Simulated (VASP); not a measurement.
## Rhodium: energy above the lowest point against volume scale, fitted and tested on a withheld row

The database entry behind the starting cell differs from later determinations by our own check (an axis about 0.2 % short against later determinations), so it need not match the best structure at ambient conditions.

System: Rhodium, 1 Rh in the cell, space group Fm-3m. From the study “Rhodium: structure and properties in VASP”.

Method: r2SCAN; plane waves and PAW (Rh_pv) (VASP 6.6.1). Settings shared by all rows: PAW datasets (Rh_pv), PAW release PBE 64, 12×12×12 k-mesh, ENCUT 400 eV, ISMEAR 1, SIGMA 0.2 eV. Spin-orbit coupling is left out; it would split some degenerate bands. All values are for a static lattice at zero temperature.

Computed values, one withheld:

```csv
volume scale,energy above the lowest point (meV/atom)
0.94,57.01
0.96,?
0.98,7.24
1,0.00
1.02,2.59
1.04,13.97
1.06,32.98
```

Choose a law, fit it, and give the withheld energy above the lowest point (volume scale = 0.96).

**Law.** Energy against volume follows the Birch–Murnaghan form, which is a polynomial in the Eulerian strain: third order, a cubic in t = (V/1)^(−2/3) − 1. In symbols, E = c0 + c1 t + c2 t² + c3 t³, with energy above the lowest point in meV/atom.

**Fit.** Least squares on 6 rows gives c0 = -0.019783, c1 = 158.19, c2 = 27604.7 and c3 = 18886.2.

| volume scale | t | computed | fit | computed − fit |
| --- | --- | --- | --- | --- |
| 0.94 | 0.042113 | 57.01 | 57.009 | 0.001 |
| 0.98 | 0.01356 | 7.24 | 7.248 | -0.008 |
| 1 | 0 | 0.00 | -0.020 | 0.020 |
| 1.02 | -0.013115 | 2.59 | 2.611 | -0.021 |
| 1.04 | -0.025808 | 13.97 | 13.960 | 0.010 |
| 1.06 | -0.038101 | 32.98 | 32.982 | -0.002 |

The slope vanishes at t = -0.002874, so the minimum lies at V = 1 × (1 + t)^(−3/2) = 1.004.

**Prediction.** At volume scale = 0.96, t = 0.027588, so the law predicts 25.751 meV/atom. The computed value is 26.02 meV/atom, 0.269 above the prediction. The row lies between fitted rows, so this is an interpolation. The miss is 21 times the rms residual of the fit, 0.013.

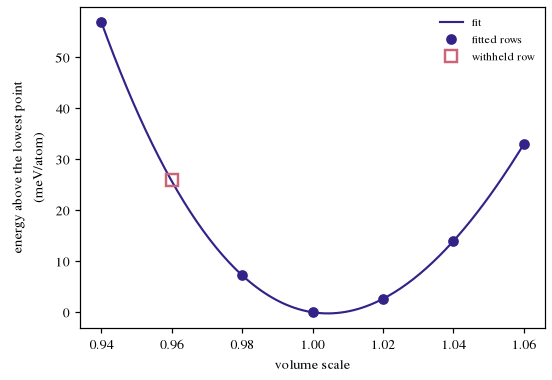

The rows, the fitted law and the withheld row.

Wall times in the study that this comes from, which may hold more runs than are used here (VASP, SCF, r2SCAN, Rh, 1 atom, k-mesh 12×12×12, cutoff 400 eV): 7 runs, 9.6 to 12 s each, on 2 MPI ranks of Intel Xeon 6975P-C (Granite Rapids), shared host.

[Lines on the potential files, build, host, timing and source positions are cut from VASP's logs without a mark.]

[Logs are printed without paths, hosts, clocks, repeated set-up lines and the standing remarks that a program may print on its own settings, such as how far it seeks lower states.]

[Hosts, paths, dates, database ids (printed as entryN), source tags and the programs' standing remarks are cut or masked in the printed files.]

[A measured line is paired with the nearest computed mode of its activity, which favours agreement.]

[In band tables of VASP the shares of atoms and orbitals are scaled to a sum of 1 inside the atoms' spheres.]
